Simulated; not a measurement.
Single-point calculation of LiC12

System: LiC12 (slab, 13 atoms in the cell).
Method: DFT PBE+D3(BJ), scalar-relativistic, plane waves, PAW, no spin polarisation.

The structure derives from a Materials Project entry. It belongs to a series of runs on one base structure; here: clean surface.

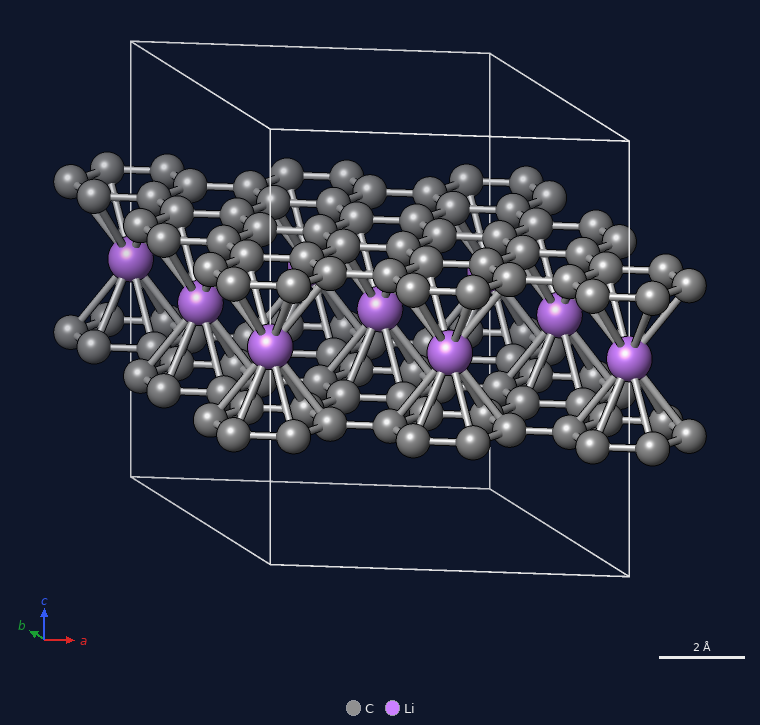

**Figure 1.** The structure (ball-and-stick view of the 2 × 2 repeat of the cell, with the vacuum cut short, seen slightly off an axis; bonded neighbours outside the cell are drawn too).

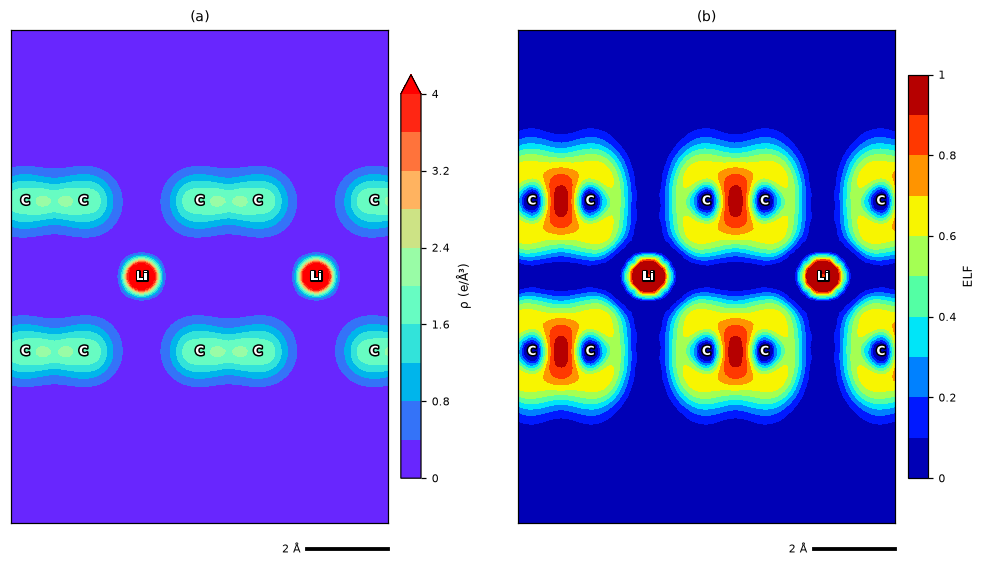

**Figure 2.** (a) valence pseudo-density; (b) ELF on the (010) plane of the calculation cell, a cut from vacuum to vacuum. Li–C (2.34 Å): the density is about 0.21 e/Å³ at the midpoint; the ELF is about 0.35 at the midpoint (a polar contact without a shared pair, in a metal). The density dies away to nearly zero in the vacuum. The strong features right at Li lie inside the PAW spheres (semicore, d or f shells) and say nothing about bonding. In a PAW calculation such maps are meaningful between the atoms, not at the nuclei.

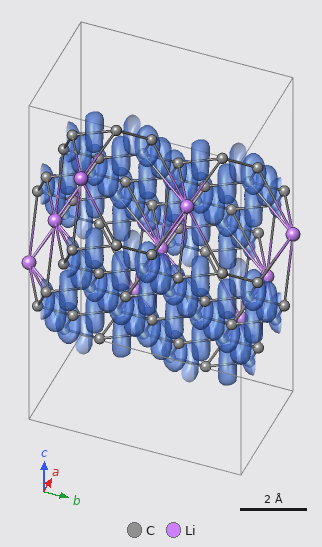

**Figure 3.** Isosurface of the electron localisation function at 0.8 (blue), seen at an oblique angle. Core shells and regions of very low density are left out. Sticks mark near contacts. Counts are for one cell; the picture repeats the cell along the surface.  Values along the shortest contacts: C–C (1.43 Å): the ELF peaks at about 0.95 between the atoms, which marks a shared electron pair. Li–C (2.34 Å): the ELF is about 0.35 at the midpoint (a polar contact without a shared pair, in a metal).

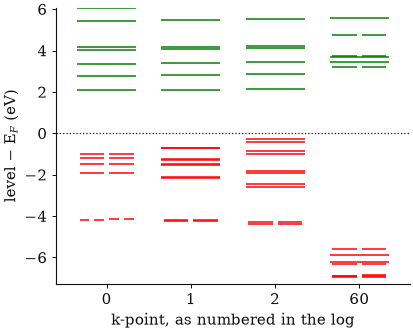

**Figure 4.** Kohn–Sham levels near the Fermi level (dotted) at the few k-points that the log prints; levels within 0.02 eV of each other stand side by side. The system is metallic on the full mesh.

These pictures come from the run below.

The input:
```yaml
crystal:
  lattice:
    - [4.2902805218, 2.9e-09, 0.0]
    - [-2.1451402634, 3.7154919198, 0.0]
    - [0.0, 0.0, 23.6993649001]
  atoms:
    - { symbol: C, position: [0.33324786, 0.0, 0.4219522355] }
    - { symbol: C, position: [0.0, 0.33324786, 0.4219522355] }
    - { symbol: C, position: [0.66675214, 0.66675214, 0.4219522355] }
    - { symbol: C, position: [0.66675214, 0.0, 0.4219522355] }
    - { symbol: C, position: [0.0, 0.66675214, 0.4219522355] }
    - { symbol: C, position: [0.33324786, 0.33324786, 0.4219522355] }
    - { symbol: Li, position: [0.0, 0.0, 0.4999999992] }
    - { symbol: C, position: [0.6667521394, 0.0, 0.5780477645] }
    - { symbol: C, position: [0.0, 0.6667521394, 0.5780477645] }
    - { symbol: C, position: [0.3332478606, 0.3332478606, 0.5780477645] }
    - { symbol: C, position: [0.3332478606, 0.0, 0.5780477645] }
    - { symbol: C, position: [0.0, 0.3332478606, 0.5780477645] }
    - { symbol: C, position: [0.6667521394, 0.6667521394, 0.5780477645] }
basis:
  ecutwfc: 420.0
  fft_grid_basis: typed
kpoints:
  mp_grid: { grid: [24, 24, 1] }
hamiltonian:
  xc: pbe
  dispersion: d3bj
  pseudopotentials: { kind: paw }
scf:
  occupations: { method: gaussian, width: 0.05 }
output:
  forces: true
  eigenvalues: true
  band_densities:
    - { e_range: [-2.0, -1.0] }
    - { e_range: [-1.0, -0.5] }
    - { e_range: [-0.5, -0.25] }
    - { e_range: [-0.25, 0.0] }
    - { e_range: [0.0, 0.25] }
    - { e_range: [0.25, 0.5] }
    - { e_range: [0.5, 1.0] }
    - { e_range: [1.0, 1.5] }
  band_residual_tolerance: 1.0e-05
  write_potential: true
  elf: true
  write_density: true
  volumetric_format: npy
efield:
  axis: 3
  dipole_correction: true
  ramp_width: 0.04
checkpoint:
  read: start.run
  write: ck
  compress: false
  write_wavefunctions: false
  write_every: 100000
```

Command:
```bash
dft run input.yaml --threads 2 --pin off --max-ram 4423MiB --backend cpu --events-out ev --progress --plain --runs-dir out
```

Log:
```
Engine: dft, aarch64-unknown-linux-gnu
Pseudopotentials: kind: paw
Pseudopotential: C, paw, valence charge 4, recommended cutoff 420 eV (normal), C.paw
Pseudopotential: Li, paw, valence charge 3, recommended cutoff 420 eV (normal), Li.paw
Functional definition: PBE
  parameter kappa = 0.804
  parameter beta = 0.06672455060314922
  exchange = pbe_x(kappa = kappa, mu = beta*pi^2/3)
  correlation = pbe_c(beta = beta)
Crystal: 13 atoms, lattice volume = 377.780 Å³
Basis set: ecut = 420 eV, 7345 PW (Γ), exchange–correlation on 60×60×320 points (8 copies of the dense FFT grid, shifted against one another)
Bands: 39, of which v1, the nominal top of the filled ones, is band 26 counted from 1 (25 counted from 0)
Symmetry: 12 space group operations
k-points: 61 of 576
Non-local potential: C, projectors of the file, l = 0: 2, l = 1: 2, l = 2: 1
Non-local potential: Li, projectors of the file, l = 0: 3, l = 1: 2, l = 2: 1
PAW form: soft (Blöchl's): semilocal exchange-correlation on the pseudo side does not see the compensation charge
PAW one-centre angular grid: C, 110 points (default); XC on 64 Gauss nodes
PAW one-centre angular grid: Li, 110 points (default); XC on 64 Gauss nodes
Initial density: read from a saved state, or passed on in memory by an earlier SCF of this step, an earlier step, the calling program or the single point that the run made first
Initial wavefunctions: pseudopotential atomic-orbital guess
Functional: x = pbe(κ = 0.804, μ = 0.2195149727645171), c = pbe(β = 0.06672455060314922)
iter 1 solved again at ethr=9.74e-8 eV; its pass at ethr=3.10e-3 eV (dr2=4.97e-5 eV) is discarded
SCF iter   1: F=—  HF=-3217.422965 eV  |F-HF|=—  |Δ(HF+E_count)|=         —  Δρ=8.71e-5  dr2=3.73e-5  ethr=9.74e-8  p=0.000 e·Å  D=1.29e-8 V/Å  ΔV_dip=-0.00 eV  dr2_dipole=8.63e-15  V_vac-E_F(+/−)=3.31/3.31 eV  ⟨swp⟩=7.4  Hψ=27134  notcnv=0  defer=8
efield: sawtooth ramp at fractional position 0.9800 (handed on by an earlier solve), width 0.0400; the density the first Hamiltonian is built on has a dipole p = 0.000 e·Å; the dipole correction subtracts the counter field D = 1.29e-8 V/Å, which shifts the + side's vacuum level by -0.00 eV against the − side's; the planar-averaged density in the ramp window peaks in size at 3.7e-7 e/Å³
preconditioner: auto → LDOS  [metal: Δε(μ)=0.014 eV  Ē_g=14.651 eV  σ=0.050 eV  W_gap=0.16  n_scr=56 (ndim 8)  ℏωp=13.4 eV  f_vac=0.685  D(μ)=2.54/eV (n_scr^D=8)  β→1.0]
SCF iter   2: F=—  HF=-3217.422782 eV  |F-HF|=—  |Δ(HF+E_count)|=   1.82e-4  Δρ=2.86e-5  dr2=3.17e-6  ethr=7.32e-8  p=0.000 e·Å  D=1.10e-8 V/Å  ΔV_dip=-0.00 eV  dr2_dipole=4.32e-15  V_vac-E_F(+/−)=3.30/3.30 eV  ⟨swp⟩=2.1  Hψ=4090  notcnv=0  defer=40
SCF iter   3: F=—  HF=-3217.422787 eV  |F-HF|=—  |Δ(HF+E_count)|=   4.71e-6  Δρ=1.40e-5  dr2=1.19e-6  ethr=6.22e-9  p=-0.000 e·Å  D=-4.49e-9 V/Å  ΔV_dip=0.00 eV  dr2_dipole=1.97e-15  V_vac-E_F(+/−)=3.30/3.30 eV  ⟨swp⟩=2.0  Hψ=4131  notcnv=0  defer=42
SCF iter   4: F=-3217.422787 eV  HF=-3217.422787 eV  |F-HF|=1.20e-7  |Δ(HF+E_count)|=   1.93e-7  Δρ=1.68e-6  dr2=2.11e-8  ethr=1.96e-10  p=-0.000 e·Å  D=-3.28e-9 V/Å  ΔV_dip=0.00 eV  dr2_dipole=1.14e-13  V_vac-E_F(+/−)=3.30/3.30 eV  ⟨swp⟩=43.7  Hψ=30487  notcnv=0
SCF 1 converged in 4 iterations: F = -3217.422787 eV  dr2 = 2.11e-8
  greatest PAW one-centre occupation: 1.000 electrons in one spin orbital (limit 2), on the Li atom at site 6 (counted from 0), in its partial waves of l = 0
WARN: The output density's exchange-correlation potential varies sharply where the density is thin. Do not read a vacuum level from v_tot or v_xc, or from such a field of the output density. On a cell that repeats whose density bears no net charge and no dipole along the vacuum's axis use v_es (v_loc + v_h of the components); under efield.dipole_correction with no amplitude use v_es + v_field, which holds any external_charges[].barrier, or the levels of the report's work_function block, which leave it out; under a non-zero efield.amplitude the vacuum is tilted and has no level; on a cell that repeats and bears such a dipole with no correction it is tilted too, and efield.dipole_correction with no amplitude gives each side of its ramp a level where efield: is served; in a cell that repeats whose density bears a net charge (total_charge, or a fill off its count) it is curved and has none; of a slab under crystal.periodic whose density bears no net charge use v_es, which has a level on each side, short of where the two are joined; of another it falls or rises all the way out and has none; of a slab beside external_charges read slab_vacuum_level instead, which it has where they leave it neutral. The grid or the basis barely resolves most such structure, and the values can differ between equally converged runs; as a rule a tighter scf.convergence.dr2_threshold does not remove it. Where the density itself ripples (under the LDA too) a higher basis.ecutwfc lessens it. The files hold the spikes' plane waves up to the density's cutoff. Files: v_tot_of_output_density and the like, and their columns of v_z.tsv (output.write_potential); v_xc_of_output_density and the like, and their columns of v_comp_z.tsv (output.write_potential_components). Measured: with its Gaussian average of σ = 0.25 Å subtracted twice, the exchange-correlation potential is over 0.1 eV at 93 of the grid points where the equally averaged density (valence and model cores) is under 1e-3 e/Å³, and 0.165 eV at the most among them, at an averaged density of 2.7e-8 e/Å³. The input density's (outcome.potential() and, of a run that writes arrays, v_tot and v_xc) is over 0.1 eV, so measured, at 10 points of its own thin density, 0.147 eV at the most. See output.write_potential in the manual, Limitations
SCF converged after 4 iterations
Free energy (F): -3217.422787 eV
Harris-Foulkes:  -3217.422787 eV  (|F-HF|=1.20e-7)
Internal energy: -3217.419620 eV  (E = F + TS)
E sigma→0 (E₀):  -3217.421204 eV
Entropy (-TS):   -0.003168 eV (-0.244 meV/atom)
Fermi energy:    0.151327 eV
Dipole field:    D = 0.000000 V/Å  (p = 0.000001 e·Å, saw-weighted, corrected)
Work function:   Φ+ = 3.3037 eV   Φ− = 3.3037 eV
Levels:          The Fermi level and band energies are counted from a zero that moves with the ramp; work functions are not
--- Per-component energies (eV) ---
  E_band       = -584.095318
  E_kinetic    = 1118.518445
  E_local      = -33032.451924  (includes V_loc(G=0)·N_el)
  E_nonlocal   = 293.090732
  E_hartree    = 15930.676129
  E_xc         = -588.925938
  E_vxc        = -730.014598  (∫ρ·V_xc dr)
  E_paw        = -1213.291900  (= ΣΔE_a)
  E_vpaw       = -94.592747  (= ΣTr[D̂ρ^β])
  E_aug_tail   = 0.000097  (compensation charges beyond the density's cutoff)
  E_efield     = 0.000000  (sawtooth field / dipole correction)
  E_vefield    = 0.000000  (∫n·V_field dr)
  E_ewald      = 14276.314363
  E_disp       = -1.349624  (pairwise vdW)
  E_smearing   = -0.003168  (= −TS)
  E_closure    = -0.000000  (closes the sum)
  Σ components = -3217.422787   (vs F -3217.422787, Δ=0.00e0)
--- Forces (eV/Å), atoms counted from 1 ---
  atom   1  C      0.02227749     0.00000000    -0.00111640
  atom   2  C     -0.01113875     0.01929288    -0.00111640
  atom   3  C     -0.01113875    -0.01929288    -0.00111640
  atom   4  C     -0.02227749    -0.00000000    -0.00111640
  atom   5  C      0.01113875    -0.01929288    -0.00111640
  atom   6  C      0.01113875     0.01929288    -0.00111640
  atom   7  Li    -0.00000000     0.00000000    -0.00000008
  atom   8  C     -0.02227693    -0.00000000     0.00111637
  atom   9  C      0.01113847    -0.01929239     0.00111637
  atom  10  C      0.01113847     0.01929239     0.00111637
  atom  11  C      0.02227693     0.00000000     0.00111637
  atom  12  C     -0.01113847     0.01929239     0.00111637
  atom  13  C     -0.01113847    -0.01929239     0.00111637
  max |Σ_I F_I| component: 2.15e-7 eV/Å
--- Band table (eV; the first three rows and the last of 61) ---
  k-point 0: bands = ["-47.6215", "-20.5051", "-20.4508", "-13.7079", "-13.7079", "-13.6358", "-13.6358", "-13.5377", "-13.5377", "-13.4871", "-13.4871", "-11.6201", "-11.5892", "-11.4384", "-11.4042", "-9.0552", "-8.4761", "-4.0196", "-4.0196", "-4.0103", "-4.0103", "-1.7746", "-1.7746", "-1.3309", "-1.3309", "-1.0502", "-1.0502", "-0.8565", "-0.8565", "2.2281", "2.9313", "3.5080", "4.1856", "4.3097", "5.5972", "6.2272", "7.1503", "7.1503", "7.2222"]
  k-point 1: bands = ["-47.6215", "-20.4916", "-20.4373", "-13.9784", "-13.9143", "-13.9038", "-13.8375", "-13.4113", "-13.3569", "-13.3192", "-13.2628", "-11.5280", "-11.5016", "-11.3498", "-11.3158", "-9.0393", "-8.4599", "-4.0774", "-4.0675", "-4.0500", "-4.0405", "-2.0173", "-1.9848", "-1.3657", "-1.3318", "-1.1276", "-1.0907", "-0.5811", "-0.5458", "2.2446", "2.9499", "3.5264", "4.2026", "4.3285", "5.6148", "6.2458", "7.1584", "7.2078", "7.2295"]
  k-point 2: bands = ["-47.6215", "-20.4508", "-20.3965", "-14.3978", "-14.3367", "-14.1430", "-14.0764", "-13.3787", "-13.3305", "-13.0121", "-12.9564", "-11.2905", "-11.2764", "-11.0926", "-11.0621", "-8.9913", "-8.4113", "-4.2454", "-4.2347", "-4.1407", "-4.1305", "-2.4254", "-2.2995", "-1.7916", "-1.6623", "-0.8357", "-0.6860", "-0.2735", "-0.1277", "2.2939", "3.0055", "3.5815", "4.2532", "4.3847", "5.6677", "6.3016", "7.1839", "7.2523", "7.3726"]
  k-point 60: bands = ["-47.6213", "-18.0243", "-18.0108", "-17.8922", "-17.8922", "-17.8134", "-17.8134", "-10.6629", "-10.6629", "-10.6158", "-10.6158", "-10.5884", "-10.5741", "-6.7905", "-6.7905", "-6.7594", "-6.7594", "-6.7284", "-6.7161", "-6.1441", "-6.1441", "-6.0878", "-5.7084", "-5.4249", "-5.4249", "3.3368", "3.3368", "3.5916", "3.8577", "3.9028", "3.9028", "4.9097", "4.9097", "5.7065", "6.3341", "6.4215", "6.4215", "6.4366", "6.4747"]
--- Band densities, each state counted as filled ---
  window                                       electrons  max residual (eV)  cut levels
  e_range: [-2, -1]                             0.215278             2.8e-9           0
  e_range: [-1, -0.5]                           0.270833             3.0e-9           0
  e_range: [-0.5, -0.25]                        0.208333             3.4e-9           0
  e_range: [-0.25, 0]                           0.458333             5.5e-9           0
  e_range: [0, 0.25]                            0.593750             3.5e-6           0
  e_range: [0.25, 0.5]                          0.520833             3.5e-6           0
  e_range: [0.5, 1]                             1.218750             3.3e-6           0
  e_range: [1, 1.5]                             0.916667             3.1e-6           0
```

File band_densities.tsv:
```
# window	n_electrons	max_residual_ev	n_cut_levels
# fermi_ev = 0.151327
# range_zeros_ev = 0.151327
# range_zeros_ev: from where a range's energies are measured, in spin up and in spin down where the run solves two channels
e_range_-2_-1	0.215278	2.751e-9	0
e_range_-1_-0.5	0.270833	2.959e-9	0
e_range_-0.5_-0.25	0.208333	3.390e-9	0
e_range_-0.25_0	0.458333	5.494e-9	0
e_range_0_0.25	0.593750	3.460e-6	0
e_range_0.25_0.5	0.520833	3.514e-6	0
e_range_0.5_1	1.218750	3.340e-6	0
e_range_1_1.5	0.916667	3.147e-6	0
```

Summary:

```json
{"quantity": "outcome", "value": "converged"}
{"quantity": "electrons treated", "value": "51"}
{"quantity": "free energy", "value": "−3217.4228 eV"}
{"quantity": "work function, top face", "value": "3.30 eV"}
{"quantity": "work function, bottom face", "value": "3.30 eV"}
{"quantity": "Fermi energy", "value": "0.151 eV"}
{"quantity": "gap on the k-point mesh", "value": "none (metallic)"}
{"quantity": "work function (upper face)", "value": "3.30 eV"}
{"quantity": "largest force (length of the vector)", "value": "0.022 eV/Å"}
{"quantity": "hardware", "value": "2 threads of Arm Neoverse N1, 98 GiB of memory available, shared host"}
{"quantity": "wall time", "value": "1.8 min (CPU time 3.6 min)"}
{"quantity": "peak memory", "value": "0.95 GiB"}
```

Notes:

Notes on the run: the exchange-correlation potential is rough where the density is thin.
